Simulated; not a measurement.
# CuSe2: further runs on the relaxed cell

This session takes CuSe2 and sets out to fit an equation of state.

Method: DFT r2SCAN, scalar-relativistic, plane waves, PAW.

**1. The system as given**

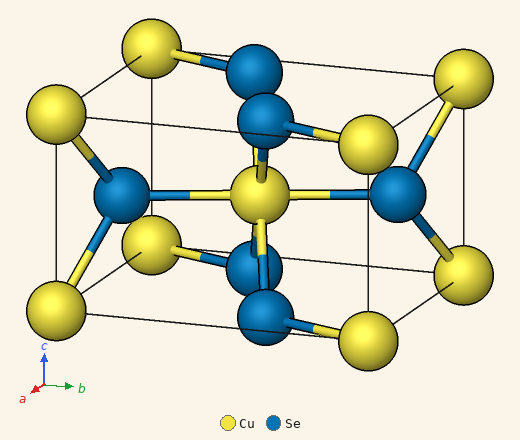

Start, viewed slightly off an axis; copper yellow, selenium blue. Atoms on the faces are drawn again on the opposite ones.

Coordinates:

```cif
data_structure
_symmetry_space_group_name_H-M 'Pnnm'
_symmetry_Int_Tables_number 58
_cell_length_a 5.0369
_cell_length_b 6.1788
_cell_length_c 3.7708
_cell_angle_alpha 90.000
_cell_angle_beta 90.000
_cell_angle_gamma 90.000
_cell_volume 117.35
loop_
_atom_site_label
_atom_site_type_symbol
_atom_site_symmetry_multiplicity
_atom_site_Wyckoff_symbol
_atom_site_fract_x
_atom_site_fract_y
_atom_site_fract_z
_atom_site_occupancy
Cu1 Cu 2 a 0.00000 0.00000 0.00000 1
Se1 Se 4 g 0.81482 0.61423 0.00000 1
```

It is the result of an earlier relaxation at this level (volume 19.56 Å³/atom; gap on the mesh: none (metal)).

**2. Volume × 0.97**

input.yaml

```yaml
crystal:
  lattice:
    - [4.9860280903, 0.0, 0.0]
    - [0.0, 6.1163839573, 0.0]
    - [0.0, 0.0, 3.7326647128]
  atoms:
    - { symbol: Cu, position: [0.0, 0.0, 0.0] }
    - { symbol: Cu, position: [0.5, 0.5, 0.5] }
    - { symbol: Se, position: [0.8148201308, 0.6142348591, 0.0] }
    - { symbol: Se, position: [0.1851798692, 0.3857651409, 0.0] }
    - { symbol: Se, position: [0.3148201308, 0.8857651409, 0.5] }
    - { symbol: Se, position: [0.6851798692, 0.1142348591, 0.5] }
basis:
  ecutwfc: 500
kpoints:
  mp_grid: { grid: [8, 6, 10] }
hamiltonian:
  xc: r2scan
scf:
  occupations: { method: gaussian, width: 0.1 }
output:
  forces: true
  stress: true
  eigenvalues: true
relax:
  adjacent_minimum: "off"
  f_tol: 0.01
  max_steps: 30
  cell: { stress_tol: 0.1, fix: [volume] }
```

Run with:

```
> dft run input.yaml --threads 8 --pin off --max-ram 22528MiB --backend cpu --events-out ev --progress --plain --runs-dir out
```

The log of the run:

```text
Warning: RAYON_NUM_THREADS=8 ignored (pool sized by the plan → 8); use --threads N
Engine: dft, x86_64-unknown-linux-gnu
Pseudopotentials: kind: paw
Pseudopotential: Cu, paw, valence charge 19, recommended cutoff 500 eV (meta_gga), Cu.paw
Pseudopotential: Se, paw, valence charge 16, recommended cutoff 500 eV (meta_gga), Se.paw
Functional definition: r2SCAN
  parameter k0 = 0.174
  parameter k1 = 0.065
  parameter a1 = 4.9479
  exchange = r2scan_x(k0 = k0, k1 = k1, a1 = a1)
  correlation = r2scan_c
Crystal: 6 atoms, lattice volume = 113.833 Å³
Basis set: ecut = 500 eV, 2885 PW (Γ), exchange–correlation on 160×180×120 points (64 copies of the dense FFT grid, shifted against one another)
Bands: 62, of which v1, the nominal top of the filled ones, is band 51 counted from 1 (50 counted from 0)
Symmetry: 8 space group operations
Space group: Pnnm (ITA 58), of the structure as read, at distance tolerance 4.8e-5 Å
k-points: 120 of 480
Non-local potential: Cu, projectors of the file, l = 0: 3, l = 1: 2, l = 2: 3, l = 3: 1
Non-local potential: Se, projectors of the file, l = 0: 2, l = 1: 2, l = 2: 3, l = 3: 1
PAW form: soft (Blöchl's): semilocal exchange-correlation on the pseudo side does not see the compensation charge
PAW frozen core: Cu, regenerated for the run's functional (the file was generated under x = pbe(κ = 0.804, μ = 0.2195149727645171), c = pbe(β = 0.06672455060314922))
PAW frozen core: Se, regenerated for the run's functional (the file was generated under x = pbe(κ = 0.804, μ = 0.2195149727645171), c = pbe(β = 0.06672455060314922))
PAW one-centre angular grid: Cu, 590 points (default); XC on 160 Gauss nodes
PAW one-centre angular grid: Se, 590 points (default); XC on 160 Gauss nodes
Initial density: superposition of atomic densities (neutral atoms: chi_scale 0, normalization atom), corrected by the library's trained network
Initial wavefunctions: pseudopotential atomic-orbital guess
Functional: x = r2scan, c = r2scan; τ floored in thin density (d = 2e-4 eV/Å³)
SCF iter   1: F=—  HF=-35175.786512 eV  |F-HF|=—  |Δ(HF+E_count)|=         —  Δρ=2.22e-2  dr2=3.31e-1  dr2_τ=9.67e-3  ethr=1.77e-3  ⟨swp⟩=5.1  Hψ=25123  notcnv=0  defer=70
preconditioner: auto → LDOS  [metal: Δε(μ)=0.037 eV  Ē_g=10.824 eV  σ=0.100 eV  W_gap=0.20  n_scr=38 (ndim 8)  ℏωp=23.6 eV  f_vac=0.031  D(μ)=2.49/eV (n_scr^D=14)  β→1.0]
SCF iter   2: F=—  HF=-35175.797397 eV  |F-HF|=—  |Δ(HF+E_count)|=   1.09e-2  Δρ=8.12e-3  dr2=3.97e-2  dr2_τ=1.03e-3  ethr=3.25e-4  ⟨swp⟩=2.0  Hψ=15439  notcnv=0  defer=632
SCF iter   3: F=—  HF=-35175.789940 eV  |F-HF|=—  |Δ(HF+E_count)|=   7.46e-3  Δρ=1.10e-2  dr2=9.09e-2  dr2_τ=4.69e-4  ethr=3.90e-5  ⟨swp⟩=2.0  Hψ=13614  notcnv=0  defer=632
SCF iter   4: F=—  HF=-35175.776384 eV  |F-HF|=—  |Δ(HF+E_count)|=   1.36e-2  Δρ=5.34e-3  dr2=2.03e-2  dr2_τ=2.28e-4  ethr=3.90e-5  ⟨swp⟩=2.0  Hψ=9233  notcnv=0  defer=632
SCF iter   5: F=—  HF=-35175.772174 eV  |F-HF|=—  |Δ(HF+E_count)|=   4.21e-3  Δρ=1.32e-3  dr2=1.26e-3  dr2_τ=1.28e-5  ethr=1.99e-5  ⟨swp⟩=2.0  Hψ=9093  notcnv=0  defer=632
SCF iter   6: F=—  HF=-35175.771949 eV  |F-HF|=—  |Δ(HF+E_count)|=   2.25e-4  Δρ=1.48e-4  dr2=1.09e-5  dr2_τ=5.50e-7  ethr=1.24e-6  ⟨swp⟩=2.0  Hψ=8556  notcnv=0  defer=632
SCF iter   7: F=—  HF=-35175.771948 eV  |F-HF|=—  |Δ(HF+E_count)|=   1.24e-6  Δρ=3.38e-5  dr2=1.30e-6  dr2_τ=1.72e-8  ethr=1.07e-8  ⟨swp⟩=2.0  Hψ=12933  notcnv=0  defer=632
SCF iter   8: F=-35175.771947 eV  HF=-35175.771947 eV  |F-HF|=3.08e-8  |Δ(HF+E_count)|=   2.83e-7  Δρ=7.07e-6  dr2=4.64e-8  dr2_τ=1.39e-9  ethr=9.80e-11  ⟨swp⟩=7.7  Hψ=36807  notcnv=0
SCF 1 converged in 8 iterations: F = -35175.771947 eV  dr2 = 4.64e-8
relax step   1: F+E_penalty+E_count = -35175.77194721 eV  Δ(F+E_penalty+E_count) = +0.000e0 eV  max|allowed force component| = 1.266e-1 eV/Å  Δτ_max = 0.0000 Å  P = +2.699 GPa  Ω = 113.833 Å³  fix = [volume]  reactions: volume +2.699 GPa  (8 SCF iters, dr2 threshold 1.00e-7 eV, accepted)
Basis set: ecut = 500 eV, 2897 PW (Γ), exchange–correlation on 160×180×120 points (64 copies of the dense FFT grid, shifted against one another)
Initial density: handed on by an earlier stage of this run
Initial wavefunctions: those handed on with the density
iter 1 solved again at ethr=3.56e-7 eV; its pass at ethr=3.10e-3 eV (dr2=3.63e-4 eV) is discarded
SCF iter   1: F=—  HF=-35175.774117 eV  |F-HF|=—  |Δ(HF+E_count)|=         —  Δρ=6.75e-4  dr2=3.89e-4  dr2_τ=1.31e-3  ethr=3.56e-7  ⟨swp⟩=2.1  Hψ=29753  notcnv=0
preconditioner: auto → LDOS  [metal: Δε(μ)=0.025 eV  Ē_g=10.698 eV  σ=0.100 eV  W_gap=0.14  n_scr=38 (ndim 8)  ℏωp=23.6 eV  f_vac=0.032  D(μ)=2.57/eV (n_scr^D=14)  β→1.0]
SCF iter   2: F=—  HF=-35175.775419 eV  |F-HF|=—  |Δ(HF+E_count)|=   1.30e-3  Δρ=2.97e-4  dr2=1.13e-4  dr2_τ=1.75e-6  ethr=3.56e-7  ⟨swp⟩=2.0  Hψ=13592  notcnv=0
SCF iter   3: F=—  HF=-35175.775385 eV  |F-HF|=—  |Δ(HF+E_count)|=   3.34e-5  Δρ=1.72e-4  dr2=2.36e-5  dr2_τ=2.16e-7  ethr=1.10e-7  ⟨swp⟩=2.0  Hψ=12783  notcnv=0
SCF iter   4: F=—  HF=-35175.775384 eV  |F-HF|=—  |Δ(HF+E_count)|=   1.53e-6  Δρ=4.48e-5  dr2=1.37e-6  dr2_τ=4.76e-8  ethr=2.31e-8  ⟨swp⟩=2.0  Hψ=10235  notcnv=0
SCF iter   5: F=-35175.775383 eV  HF=-35175.775384 eV  |F-HF|=6.00e-7  |Δ(HF+E_count)|=   2.94e-7  Δρ=2.62e-5  dr2=5.52e-7  dr2_τ=6.13e-9  ethr=5.88e-10  ⟨swp⟩=5.4  Hψ=31227  notcnv=0
SCF 2 converged in 5 iterations: F = -35175.775383 eV  dr2 = 5.52e-7
relax step   2: F+E_penalty+E_count = -35175.77538303 eV  Δ(F+E_penalty+E_count) = -3.436e-3 eV  max|allowed force component| = 3.157e-2 eV/Å  Δτ_max = 0.0065 Å  P = +2.420 GPa  Ω = 113.833 Å³  energy of the carried Pulay correction = -1.176e-17 eV  fix = [volume]  reactions: volume +2.420 GPa  (5 SCF iters, dr2 threshold 6.00e-7 eV, accepted)
iter 1 solved again at ethr=5.22e-8 eV; its pass at ethr=3.10e-3 eV (dr2=5.32e-5 eV) is discarded
SCF iter   1: F=—  HF=-35175.775509 eV  |F-HF|=—  |Δ(HF+E_count)|=         —  Δρ=2.75e-4  dr2=5.33e-5  dr2_τ=8.84e-5  ethr=5.22e-8  ⟨swp⟩=2.0  Hψ=28768  notcnv=0
preconditioner: auto → LDOS  [metal: Δε(μ)=0.026 eV  Ē_g=10.698 eV  σ=0.100 eV  W_gap=0.15  n_scr=38 (ndim 8)  ℏωp=23.6 eV  f_vac=0.032  D(μ)=2.58/eV (n_scr^D=14)  β→1.0]
SCF iter   2: F=—  HF=-35175.775620 eV  |F-HF|=—  |Δ(HF+E_count)|=   1.11e-4  Δρ=8.25e-5  dr2=4.47e-6  dr2_τ=1.17e-7  ethr=5.22e-8  ⟨swp⟩=2.0  Hψ=13420  notcnv=0
SCF iter   3: F=—  HF=-35175.775621 eV  |F-HF|=—  |Δ(HF+E_count)|=   4.68e-7  Δρ=1.13e-4  dr2=9.48e-6  dr2_τ=5.45e-8  ethr=4.38e-9  ⟨swp⟩=2.0  Hψ=13582  notcnv=0
SCF iter   4: F=—  HF=-35175.775619 eV  |F-HF|=—  |Δ(HF+E_count)|=   1.79e-6  Δρ=1.77e-5  dr2=3.93e-7  dr2_τ=6.65e-9  ethr=4.38e-9  ⟨swp⟩=2.0  Hψ=13326  notcnv=0
SCF iter   5: F=—  HF=-35175.775619 eV  |F-HF|=—  |Δ(HF+E_count)|=   3.12e-8  Δρ=1.23e-5  dr2=1.22e-7  dr2_τ=1.20e-9  ethr=3.85e-10  ⟨swp⟩=2.0  Hψ=9953  notcnv=0
SCF iter   6: F=-35175.775619 eV  HF=-35175.775619 eV  |F-HF|=1.89e-9  |Δ(HF+E_count)|=   3.06e-8  Δρ=1.97e-6  dr2=3.39e-9  dr2_τ=6.25e-11  ethr=6.11e-11  ⟨swp⟩=4.0  Hψ=26286  notcnv=0
SCF 3 converged in 6 iterations: F = -35175.775619 eV  dr2 = 3.39e-9
relax step   3: F+E_penalty+E_count = -35175.77561903 eV  Δ(F+E_penalty+E_count) = -2.360e-4 eV  max|allowed force component| = 4.765e-3 eV/Å  Δτ_max = 0.0025 Å  P = +2.370 GPa  Ω = 113.833 Å³  energy of the carried Pulay correction = +1.568e-17 eV  fix = [volume]  reactions: volume +2.370 GPa  (6 SCF iters, dr2 threshold 6.23e-8 eV, accepted)
Initial wavefunctions: pseudopotential atomic-orbital guess (no wavefunctions were taken with the density)
iter 1 solved again at ethr=8.02e-8 eV; its pass at ethr=3.10e-3 eV (dr2=8.18e-5 eV) is discarded
SCF iter   1: F=—  HF=-35175.775592 eV  |F-HF|=—  |Δ(HF+E_count)|=         —  Δρ=6.23e-5  dr2=8.42e-8  dr2_τ=2.38e-8  ethr=8.02e-8  ⟨swp⟩=3.0  Hψ=43240  notcnv=0
preconditioner: auto → LDOS  [metal: Δε(μ)=0.026 eV  Ē_g=10.700 eV  σ=0.100 eV  W_gap=0.15  n_scr=38 (ndim 8)  ℏωp=23.6 eV  f_vac=0.032  D(μ)=2.57/eV (n_scr^D=14)  β→1.0]
SCF iter   2: F=—  HF=-35175.775620 eV  |F-HF|=—  |Δ(HF+E_count)|=   2.88e-5  Δρ=9.22e-7  dr2=4.02e-10  dr2_τ=3.59e-11  ethr=8.26e-11  ⟨swp⟩=2.0  Hψ=13465  notcnv=0
SCF iter   3: F=—  HF=-35175.775620 eV  |F-HF|=—  |Δ(HF+E_count)|=  3.64e-11  Δρ=1.02e-6  dr2=7.77e-10  dr2_τ=7.62e-12  ethr=1.00e-12  ⟨swp⟩=6.8  Hψ=34155  notcnv=0
SCF iter   4: F=-35175.775620 eV  HF=-35175.775620 eV  |F-HF|=1.46e-11  |Δ(HF+E_count)|=  2.98e-10  Δρ=7.98e-8  dr2=7.25e-12  dr2_τ=3.41e-13  ethr=1.00e-12  ⟨swp⟩=3.0  Hψ=27605  notcnv=0
SCF 4 converged in 4 iterations: F = -35175.775620 eV  dr2 = 7.25e-12
relax step   4: F+E_penalty+E_count = -35175.77562047 eV  Δ(F+E_penalty+E_count) = -1.441e-6 eV  max|allowed force component| = 4.748e-3 eV/Å  Δτ_max = 0.0000 Å  P = +2.370 GPa  Ω = 113.833 Å³  fix = [volume]  reactions: volume +2.370 GPa  stress off target by 5.99e-2 GPa on what of the cell is left free  SCF on the basis re-selected at this cell (its energy is not comparable with the rows above)  (4 SCF iters)
basis re-selected at this cell: Δ(F+E_penalty+E_count) = -1.441e-6 eV, ΔP = -0.000 GPa vs the last step (what re-selecting the basis moved, of the pressure what is left beyond the Pulay correction that the steps carried, after the strain that the cell walked since its last selection, with what the two solves' SCF thresholds leave and, on support functions, any second-order correction that the steps lacked; it is no measure of the basis error at this ecutwfc). This SCF's stress stands 5.99e-2 GPa from its target on what of the cell is left free (relax.cell.stress_tol is 1.00e-1 GPa) and its largest allowed force component is 4.75e-3 eV/Å (relax.f_tol is 1.00e-2 eV/Å): within both
SCF converged after 4 iterations
Free energy (F): -35175.775620 eV
Harris-Foulkes:  -35175.775620 eV  (|F-HF|=1.46e-11)
Internal energy: -35175.762756 eV  (E = F + TS)
E sigma→0 (E₀):  -35175.769188 eV
Entropy (-TS):   -0.012865 eV (-2.144 meV/atom)
Fermi energy:    11.095208 eV
--- Per-component energies (eV) ---
  E_band       = -2413.139058
  E_kinetic    = 1072.475837
  E_local      = -18889.322355  (includes V_loc(G=0)·N_el)
  E_nonlocal   = -1575.019000
  E_hartree    = 8892.617541
  E_xc         = -558.710091
  E_vxc        = -668.645583  (∫ρ·V_xc dr)
  E_paw        = -11067.710611  (= ΣΔE_a)
  E_vpaw       = -175.700387  (= ΣTr[D̂ρ^β])
  E_aug_tail   = -0.000535  (compensation charges beyond the density's cutoff)
  E_vtau       = 37.837962  (kinetic-family band-sum trace: ∫τ·v_τ [+ j·A + Jᵃ·Aᵃ] dr)
  E_ewald      = -13042.432244
  E_core_change = -7.661297  (= ΣΔE_core)
  E_smearing   = -0.012865  (= −TS)
  E_closure    = 0.000000  (closes the sum)
  Σ components = -35175.775620   (vs F -35175.775620, Δ=0.00e0)
--- Forces (eV/Å), atoms counted from 1 ---
  atom   1  Cu    -0.00000000     0.00000000     0.00000000
  atom   2  Cu     0.00000000     0.00000000     0.00000000
  atom   3  Se     0.00366153     0.00474842     0.00000000
  atom   4  Se    -0.00366153    -0.00474842     0.00000000
  atom   5  Se     0.00366153    -0.00474842     0.00000000
  atom   6  Se    -0.00366153     0.00474842     0.00000000
  max |Σ_I F_I| component: 0.00e0 eV/Å
--- Stress (GPa, compression-positive) ---
        2.396975       0.000000       0.000000
        0.000000       2.310544       0.000000
        0.000000       0.000000       2.403814
  P = ⅓ Tr σ = 2.3704 GPa (23.704 kbar)
--- Band table (eV; the first three rows and the last of 120) ---
  k-point 0: bands = ["-105.3637", "-105.3637", "-61.2270", "-61.2270", "-61.2204", "-61.2204", "-61.1540", "-61.1539", "-38.3152", "-38.3146", "-38.2308", "-38.2299", "-38.2147", "-38.2137", "-38.2123", "-38.2111", "-38.1991", "-38.1988", "-38.1804", "-38.1800", "-38.0573", "-38.0567", "-38.0566", "-38.0560", "-38.0545", "-38.0535", "-38.0525", "-38.0521", "-5.4581", "-4.0875", "-1.6912", "-1.3085", "4.2886", "5.4344", "5.6028", "6.1780", "6.9063", "7.3387", "7.3672", "7.3795", "7.5860", "8.1206", "8.1746", "8.2495", "8.2536", "8.2882", "8.4005", "9.2712", "9.3946", "11.9099", "11.9714", "12.2269", "13.0083", "14.0562", "15.1397", "15.6429", "16.4039", "17.8123", "17.9227", "19.0445", "19.2819", "20.4060"]
  k-point 1: bands = ["-105.3637", "-105.3637", "-61.2270", "-61.2270", "-61.2204", "-61.2204", "-61.1539", "-61.1539", "-38.3152", "-38.3146", "-38.2308", "-38.2299", "-38.2146", "-38.2137", "-38.2123", "-38.2112", "-38.1991", "-38.1988", "-38.1804", "-38.1801", "-38.0573", "-38.0566", "-38.0566", "-38.0559", "-38.0545", "-38.0536", "-38.0524", "-38.0521", "-5.3997", "-4.0805", "-1.6548", "-1.2879", "4.3755", "5.4318", "5.5842", "6.1229", "6.9176", "6.9658", "7.3139", "7.5232", "7.5457", "8.0630", "8.1825", "8.1970", "8.2381", "8.2818", "8.5031", "9.1159", "9.4717", "11.5867", "11.7789", "11.8766", "13.0480", "14.0086", "15.6243", "15.6243", "16.5741", "17.8373", "18.3962", "19.1200", "19.4825", "19.5509"]
  k-point 2: bands = ["-105.3637", "-105.3637", "-61.2271", "-61.2271", "-61.2204", "-61.2204", "-61.1539", "-61.1539", "-38.3151", "-38.3146", "-38.2307", "-38.2300", "-38.2145", "-38.2138", "-38.2123", "-38.2113", "-38.1991", "-38.1988", "-38.1804", "-38.1801", "-38.0573", "-38.0567", "-38.0564", "-38.0558", "-38.0545", "-38.0537", "-38.0523", "-38.0519", "-5.2326", "-4.0733", "-1.5544", "-1.2354", "4.6249", "5.3791", "5.3881", "6.0233", "6.5163", "6.9451", "7.2794", "7.3574", "7.5381", "7.8873", "8.2049", "8.2116", "8.2633", "8.2852", "8.5812", "8.8863", "9.6268", "10.8495", "11.0436", "11.5572", "12.9388", "13.8368", "15.2159", "16.7371", "17.0046", "17.9502", "18.4592", "19.4836", "19.5750", "20.2165"]
  k-point 119: bands = ["-105.3637", "-105.3637", "-61.2273", "-61.2273", "-61.2204", "-61.2204", "-61.1539", "-61.1539", "-38.3148", "-38.3148", "-38.2309", "-38.2309", "-38.2141", "-38.2141", "-38.2119", "-38.2119", "-38.1983", "-38.1983", "-38.1804", "-38.1804", "-38.0574", "-38.0574", "-38.0551", "-38.0551", "-38.0539", "-38.0539", "-38.0522", "-38.0522", "-4.1633", "-4.1633", "-1.6462", "-1.6462", "4.7363", "4.7363", "4.7471", "4.7471", "7.0731", "7.0731", "7.1980", "7.1980", "7.9122", "7.9122", "8.1847", "8.1847", "8.3972", "8.3972", "8.4863", "8.4863", "10.5265", "10.5265", "11.0206", "11.0206", "12.4278", "12.4278", "16.1558", "16.1558", "16.9388", "16.9388", "18.4641", "18.4641", "19.2376", "19.2376"]
--- Relaxed structure (3 steps of the walk, 3 accepted, 1 SCFs on fresh bases) ---
  F+E_penalty+E_count = -35175.77562047 eV   max|allowed force component| = 4.748e-3 eV/Å   (the final SCF, on the basis selected at the relaxed cell)
  cell:  # Å, volume = 113.8331 Å³
    - [5.001705391402861, 0.0, 0.0]
    - [0.0, 6.119964728714176, 0.0]
    - [0.0, 0.0, 3.7187879570259916]
  atoms:
    - { symbol: Cu, position: [-7.248268914989005e-21, 5.908731804361273e-21, 0.0] }
    - { symbol: Cu, position: [0.49999999999999994, 0.49999999999999994, 0.49999999999999994] }
    - { symbol: Se, position: [0.8146153467899436, 0.61560941736945, 0.0] }
    - { symbol: Se, position: [0.1853846532100565, 0.3843905826305501, 0.0] }
    - { symbol: Se, position: [0.3146153467899435, 0.8843905826305501, 0.49999999999999994] }
    - { symbol: Se, position: [0.6853846532100565, 0.11560941736944988, 0.49999999999999994] }
```

It took 27 s on 8 threads of an x86-64 CPU, shared host; peak memory 1.5 GiB.

The steps of the relaxation:

```
step  E - E(step 1) (eV/cell)  largest force component (eV/Å)  pressure (GPa)  volume (Å³)
   1                   0.0000                          0.1266            2.70       113.83
   2                  -0.0034                          0.0316            2.42       113.83
   3                  -0.0037                          0.0048            2.37       113.83
   4                  -0.0037                          0.0047            2.37       113.83
```

Step 1 is the start. Step 4 repeats the geometry before it on a plane-wave basis chosen anew for that cell, so its energy need not be comparable with the rows above.

|  | before | after | change |
| --- | --- | --- | --- |
| a (Å) | 4.986 | 5.002 | +0.3 % |
| b (Å) | 6.116 | 6.120 | +0.1 % |
| c (Å) | 3.733 | 3.719 | -0.4 % |
| volume (Å³/atom) | 18.97 | 18.97 | 0.0 % |
| shortest distance (Å) | 2.316 | 2.333 | +0.7 % |
| space group (0.01 Å) | Pnnm | Pnnm | same |

Forces and stress were held to the start's 8 operations: a distortion of lower symmetry was not tested.

[end of part 1 of 4]
